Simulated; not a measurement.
# V_C (−2) in a 90-atom cell of C (Fd-3m), part 2 of 2

Aim: the structure, spin and electronic states of V_C in C (Fd-3m) with charge −2. The model is a cell of 90 host atoms with 1 C taken out.

Plane-wave PAW DFT, PBEsol; relaxation and single points of a defect supercell at fixed charge in a uniform background.

So far: Set-up; Relaxing the atoms, PBEsol.

### Step 3. Single point

Level of this step: plane-wave PAW DFT, PBEsol; single point of a charged defect supercell on the structure relaxed with PBEsol; PAW set soft_1.

The relaxed structure is kept and the sampling changed to a 2×2×2 shifted mesh. This run also reports how far each state near the gap is spread, and the spin density at the nuclei.

The sampling is now a 2×2×2 shifted mesh.

The input, qm2_M2.point/input.yaml:

```yaml
crystal:
  checkpoint: "../qm2_M2.relax.run"
  host: checkpoint
total_charge: -2
basis:
  ecutwfc: 420
  xc_grid: 2
hamiltonian:
  xc: pbesol
  pseudopotentials: { kind: paw, paw: { folder: soft_1 }, xc_functional: pbe }
kpoints:
  mp_grid: { grid: [2, 2, 2], shift: [0.5, 0.5, 0.5] }
magnetization:
  spin_polarized: true
  initial_magnetization: 2
  spin_locking: { lock_magnetization: hard }
scf:
  occupations: { method: fermi_dirac, width: 0.01 }
  max_iter: 100
output:
  forces: true
  eigenvalues: true
  charged_corrections:
    epsilon: 5.87
    static_epsilon: 5.87
    defect_position: [0.416667, 0.416667, 0.45]
  eigenstates: { localisation: true }
  populations: true
  efg: {}
checkpoint:
  read: "../qm2_M2.relax.run"
  write: "../qm2_M2.point.run"
  compress: false
  write_wavefunctions: false
  write_every: 100000
```

The run is started by

```
$ dft run input.yaml --threads 8 --pin off --max-ram 15073MiB --backend cpu --events-out ev --progress --plain --runs-dir out
```

Numbers of over 12 decimals in the logs are rounded to 6 here.

Output:

```text
[...]
crystal.checkpoint: the structure is that of <dir>, a `relax` run, at its step 8: its result, under pbesol at a charge of -2 e; 89 atoms read, 0 with a starting moment; crystal.structure_sha256 for this input is
[...]
Crystal: 89 atoms, lattice volume = 504.914 Å³
Basis set: ecut = 420 eV, 9927 PW (Γ), exchange–correlation on 108×108×180 points (8 copies of the dense FFT grid, shifted against one another)
Bands: 269, of which v1, the nominal top of the filled ones, is band 179 counted from 1 (178 counted from 0)
Symmetry: 1 space group operations
[...]
k-points: 4 of 8 (time reversal used)
[...]
Starting moments: Σ|m| = 2 μB on 89 of 89 sites; this step starts from the density that it was given
[...]
SCF iter   8: F=-21916.364345 eV  HF=-21916.364345 eV  |F-HF|=2.91e-9  |Δ(HF+E_count)|=   1.74e-8  Δρ=1.07e-6 (↑5.87e-7 ↓1.07e-6)  dr2=8.68e-9  dr2_m=1.11e-9  M=2.000 μB ∫|m|=2.155 μB  ethr=2.30e-11  ⟨swp⟩=3.8  Hψ=4558  notcnv=0
SCF 1 converged in 8 iterations: F = -21916.364345 eV  dr2 = 8.68e-9
[...]
SCF converged after 8 iterations
Stability checked in part: among states of this total moment the steps that led to this state did not find it unstable. No probe was made; neither looks for a lower state of another moment (fixed_total_moment; see scf.lower_state_search)
Magnetization: 2.0000 μB (180.0000 up, 178.0000 down)
Absolute magnetization: 2.1567 μB (∫|ρ↑−ρ↓|, with the PAW one-centre terms)
[...]
Per-site moments (μB) at R_I (Å): [(0.00145323, 0.634105), (-0.000212913, 0.634915), (0.00285076, 0.635004), [... 86 left out ...]
Free energy (F): -21916.364345 eV
[...]
Internal energy: -21916.364334 eV  (E = F + TS)
E sigma→0 (E₀):  -21916.364340 eV
Entropy (-TS):   -0.000010 eV (-0.000 meV/atom)
Fermi energy:    16.059939 (↑ 16.702644, ↓ 16.059558) eV
[...]
--- Forces (eV/Å), atoms counted from 1 ---
  atom   1  C      0.03560570     0.03633653     0.09465746
  atom   2  C     -0.02594579    -0.02549159    -0.09372978
  [... 13 atoms left out ...]
  atom  16  C      0.08041253    -0.07322174    -0.05142459
  [... 9 atoms left out ...]
  atom  26  C     -0.06586201    -0.00867413     0.42923822
  [... 9 atoms left out ...]
  atom  36  C     -0.06395379     0.07645563    -0.05225672
  [... 7 atoms left out ...]
  atom  44  C     -0.02016335    -0.02705303    -0.12139952
  atom  45  C     -0.05614323    -0.05524992     0.43775336
  atom  46  C      0.11638686     0.11166227     0.67136121
  atom  47  C      0.03168976     0.02265432    -0.02871695
  [... 6 atoms left out ...]
  atom  54  C      0.30282041    -0.06577938    -0.62027238
  [... 10 atoms left out ...]
  atom  65  C      0.00031141    -0.07389252     0.42708206
  [... 8 atoms left out ...]
  atom  74  C     -0.06979092     0.31038917    -0.62397282
  [... 15 atoms left out ...]
  max |Σ_I F_I| component: 9.06e-6 eV/Å
--- PAW observables at the nuclei: V_zz in 10²¹ V/m², potentials from the cell's mean, atoms counted from 1 ---
  [... 30 lines on atoms farther from the defect left out ...]
  atom  16  C  V_zz =    -0.953263   η = 0.0581   by run symmetry: allowed
            electrostatic potential = -419.497837 V   contact ρ = 860.029342 e/Å³   contact ρ_s (e/Å³): all electrons -0.037434, valence -0.037820
  [... 18 lines on atoms farther from the defect left out ...]
  atom  26  C  V_zz =    -0.933605   η = 0.1247   by run symmetry: allowed
[...]
atom  36  C  V_zz =    -0.952759   η = 0.0605   by run symmetry: allowed
[...]
atom  44  C  V_zz =    -1.031314   η = 0.3311   by run symmetry: allowed
[...]
atom  45  C  V_zz =    -2.685149   η = 0.1312   by run symmetry: allowed
[...]
atom  46  C  V_zz =    -3.718552   η = 0.0614   by run symmetry: allowed
[...]
atom  47  C  V_zz =    -1.082218   η = 0.4908   by run symmetry: allowed
[...]
atom  54  C  V_zz =    -3.373614   η = 0.0391   by run symmetry: allowed
[...]
atom  65  C  V_zz =    -0.932480   η = 0.1225   by run symmetry: allowed
[...]
atom  74  C  V_zz =    -3.374351   η = 0.0396   by run symmetry: allowed
[...]
--- Charged-cell corrections in eV (Makov–Payne, q = -2.000 e, ε = 5.870) ---
[...]
E_corr1          = +1.671352  (monopole, q²α_M/2εL)
[...]
--- Band table (eV; the first three rows and the last of 8) ---
[...]
[... further k-points left out ...]
--- Löwdin populations: 89 sites ---
  site symbol       q [e]    m [muB]
     0      C      4.0025     0.0027
     1      C      4.0008    -0.0004
  [... 13 atoms left out ...]
    15      C      3.9888    -0.0088
  [... 9 atoms left out ...]
    25      C      3.9896    -0.0070
  [... 9 atoms left out ...]
    35      C      3.9888    -0.0087
  [... 7 atoms left out ...]
    43      C      3.9885    -0.0137
    44      C      4.1475     0.4829
    45      C      4.2051     0.3395
    46      C      3.9867    -0.0085
  [... 6 atoms left out ...]
    53      C      4.1850     0.4115
  [... 10 atoms left out ...]
    64      C      3.9896    -0.0070
  [... 8 atoms left out ...]
    73      C      4.1851     0.4114
  [... 15 atoms left out ...]
  spilling = 0.003598 (of n_electrons = 358.000000)
```

The job ended after 24 s (8 threads of Intel Xeon 6975P-C (Granite Rapids), shared host; peak memory 5.1 GiB; 2.8 min of CPU time).

Under PBEsol at a 2×2×2 shifted mesh the largest force component on this structure is 0.67 eV/Å, so it isn't at rest in these settings.

From eigenstates.tsv, first k-point; energies on the run's zero. The participation number counts the atoms that a state is spread over, of 89; bands count from 0.

| spin | band | energy (eV) | occupation | participation | largest share on | share |
| --- | --- | --- | --- | --- | --- | --- |
| down | 172 | 12.112 | 1.00 | 77.1 | C27 | 0.02 |
| down | 173 | 12.163 | 1.00 | 75.7 | C44 | 0.02 |
| down | 174 | 12.512 | 1.00 | 75.6 | C28 | 0.02 |
| down | 175 | 12.695 | 1.00 | 38.1 | C54 | 0.08 |
| down | 176 | 12.838 | 1.00 | 26.1 | C46 | 0.10 |
| down | 177 | 15.975 | 1.00 | 7.2 | C46 | 0.34 |
| down | 178 | 16.292 | 0.00 | 7.1 | C45 | 0.34 |
| down | 179 | 16.732 | 0.00 | 5.9 | C54 | 0.29 |
| down | 180 | 17.471 | 0.00 | 72.9 | C1 | 0.02 |
| down | 181 | 17.720 | 0.00 | 79.1 | C10 | 0.02 |
| down | 182 | 17.940 | 0.00 | 82.5 | C60 | 0.02 |
| up | 174 | 12.185 | 1.00 | 21.6 | C54 | 0.11 |
| up | 175 | 12.474 | 1.00 | 75.3 | C56 | 0.02 |
| up | 176 | 12.711 | 1.00 | 79.0 | C46 | 0.04 |
| up | 177 | 15.230 | 1.00 | 8.7 | C45 | 0.24 |
| up | 178 | 15.480 | 1.00 | 8.6 | C46 | 0.25 |
| up | 179 | 15.935 | 1.00 | 5.4 | C54 | 0.30 |
| up | 180 | 17.456 | 0.00 | 73.5 | C1 | 0.02 |
| up | 181 | 17.698 | 0.00 | 79.3 | C10 | 0.02 |
| up | 182 | 17.912 | 0.00 | 82.5 | C60 | 0.02 |
| up | 183 | 17.934 | 0.00 | 80.6 | C81 | 0.02 |
| up | 184 | 18.273 | 0.00 | 84.0 | C89 | 0.02 |

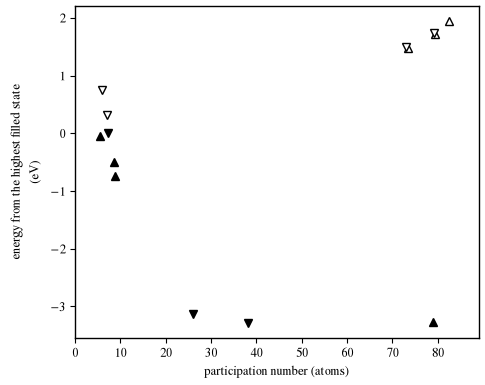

States next to the filling edge at the first k-point: energy against spread. Filled marks are occupied, open marks empty; triangles up and down are the spins.

Under PBEsol at the first k-point of a 2×2×2 shifted mesh, the highest filled state is spin down, spread over 7 of 89 atoms, and the lowest empty one, 0.32 eV above it, is spin down, spread over 7 of 89 atoms.

Löwdin populations of the atoms near the centre, and their excess over far atoms of the same element, which can also hold differences between inequivalent host sites (the log counts sites from 0):

| atom | distance from the centre (Å) | electrons | excess |
| --- | --- | --- | --- |
| C45 | 1.63 | 4.147 | 0.145 |
| C54 | 1.65 | 4.185 | 0.182 |
| C74 | 1.65 | 4.185 | 0.182 |
| C46 | 1.66 | 4.205 | 0.202 |
| C44 | 2.48 | 3.988 | -0.014 |
| C26 | 2.48 | 3.990 | -0.013 |
| C65 | 2.49 | 3.990 | -0.013 |
| C16 | 2.49 | 3.989 | -0.014 |

The largest moments in the atoms' spheres: C45 0.21, C54 0.18, C74 0.18, C46 0.15, C35 0.03, C15 0.03 μB.

Isotropic hyperfine couplings from the contact spin densities (Fermi contact term with core polarisation, no dipolar part), the largest:

| atom | isotope | distance from the centre (Å) | contact spin density (e/Å³) | A (MHz) |
| --- | --- | --- | --- | --- |
| C45 | 13C | 1.63 | 0.943 | 78.6 |
| C46 | 13C | 1.66 | 0.790 | 65.8 |
| C74 | 13C | 1.65 | 0.766 | 63.8 |
| C54 | 13C | 1.65 | 0.766 | 63.8 |
| C48 | 13C | 3.88 | 0.128 | 10.7 |
| C39 | 13C | 3.89 | 0.115 | 9.6 |
| C19 | 13C | 3.89 | 0.115 | 9.6 |
| C35 | 13C | 3.86 | 0.105 | 8.7 |
| C15 | 13C | 3.86 | 0.105 | 8.7 |
| C43 | 13C | 3.87 | 0.102 | 8.5 |

From the caveats of place-levels on the PBEsol run of this state at a 2×2×2 shifted mesh, each cut to its opening words:

- charge −2 (2 μB): it parts from the run that its charge is read beside by 2 carriers, of which the mean alone is read, by its potential at epsilon 5.87, taken for that of held [...]

### Step 4. Summary of results

| Item | Value |
| --- | --- |
| charge | −2 |
| total moment | 2.00 μB, locked in the input |
| energy gained in the first finished relaxation of this state as set up | 5.77 eV, from the randomly displaced start |
| largest displacement from the ideal sites | 0.12 Å |
| atoms nearest to the centre | C 1.63, C 1.65, C 1.65, C 1.66, C 2.48, C 2.48, C 2.49, C 2.49, C 2.49, C 2.49, C 2.50, C 2.50, C 2.51, C 2.51 Å |
| correction by place-levels, image charge and alignment (PBEsol) | 1.92 eV |
| highest filled state at the first k-point | spin down, spread over 7 of 89 atoms |
| lowest empty state at the first k-point | 0.32 eV above it, spin down, spread over 7 of 89 atoms |

In words: At charge −2 the cell relaxes by 5.77 eV from its start (a figure that depends in part on that start) in its first finished relaxation; after the last one (PBEsol) atoms stand up to 0.12 Å from the ideal sites; at the first k-point the highest filled state is spread over 7 of 89 atoms and the lowest empty one lies 0.32 eV above it. place-levels (PBEsol) holds charge −2 at 2 μB (lowest) and 0 μB (0.15 eV over the lowest), and puts (−1/−2) at 3.50 eV above the valence top, with a gap of 3.99 eV. The energy fell by 5.772 eV from the randomly displaced start; against the sites as typed, C46 ends farthest off, by 0.12 Å, once the mean shift is taken out. Against a neutral run at the same places, place-levels reads the difference in charge as narrow (1.06 Å where it is widest against the cell, wide from 1.07 Å); the carrier so read can be that of either run. What this leaves open: the images are only 7.5 Å apart; PBEsol makes the gap too small and tends to spread out bound carriers; force components of up to 0.67 eV/Å remain in a run at the final settings.

[Logs are printed without paths, hosts, clocks, repeated set-up lines and the standing remarks that a program may print on its own settings, such as how far it seeks lower states.]

[Hosts, paths, dates, database ids (printed as entryN), source tags and the programs' standing remarks are cut or masked in the printed files.]

[A defect's name tells the site on which it was built; relaxed atoms can leave that site.]

[For some hosts the program warned that the k-mesh of the response run may be too coarse for force constants and the static dielectric constant; such warnings are not shown here.]
